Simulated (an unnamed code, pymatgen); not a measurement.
# Which functional gets the lattice constants of La₃Se₄ right?

La₃Se₄, cubic, space group I4̄3d (No. 220), with a = 9.060 Å, as measured (Solid Compound of Transition Elements, Int. Conference Stuttgart 1979 1973, 114 (1973)). The cell and the atoms were relaxed at zero pressure with five functionals in the unnamed code.

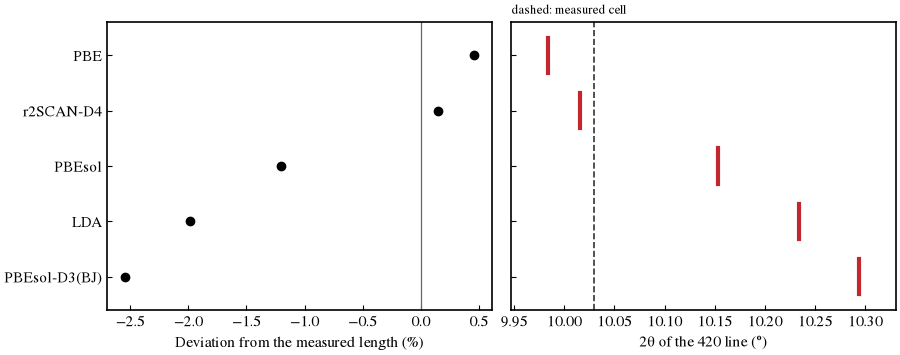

r2SCAN-D4 comes closest to the measured volume (+0.4 %); PBEsol-D3(BJ) gives the smallest cell (−7.5 %) and PBE the largest (+1.4 %). LDA, PBEsol and PBE follow in their usual order: LDA binds most strongly, PBE least. The dispersion correction in PBEsol-D3(BJ) makes the cell's volume 4.0 % smaller than with PBEsol alone. In a powder pattern that matters: with X-rays of 0.3542 Å the (420) line stands at 10.03° for the measured cell and between 9.98° and 10.29° for the computed ones, a smaller cell giving the larger angle. The computed cells leave out thermal expansion and zero-point motion, which usually make a real cell slightly larger; the temperature of the measurement isn't recorded.

| functional | a (Å) | volume (%) |
| --- | --- | --- |
| measured | 9.060 |  |
| PBEsol-D3(BJ) | 8.829 | −7.5 |
| LDA | 8.880 | −5.8 |
| PBEsol | 8.951 | −3.6 |
| r2SCAN-D4 | 9.073 | +0.4 |
| PBE | 9.102 | +1.4 |

Measured cost of the runs behind these results (La3Se4), all on 4 threads of Intel Xeon Platinum 8375C at 2.90GHz (Ice Lake), shared host:

| program | run | level | atoms | k-mesh | cutoff | wall time |
| --- | --- | --- | --- | --- | --- | --- |
| pymatgen | X-ray powder pattern | – | – | – | – | 2 s |
| unnamed code | cell relaxation | PBEsol | 14 | 4×4×4 | 420 eV | 71 s |
| unnamed code | cell relaxation | PBEsol-D3(BJ) | 14 | 4×4×4 | 420 eV | 60 s |
| unnamed code | cell relaxation | LDA | 14 | 4×4×4 | 420 eV | 45 s |
| unnamed code | cell relaxation | r2SCAN-D4 | 14 | 4×4×4 | 500 eV | 53 s |
| unnamed code | cell relaxation | PBE | 14 | 4×4×4 | 420 eV | 31 s |
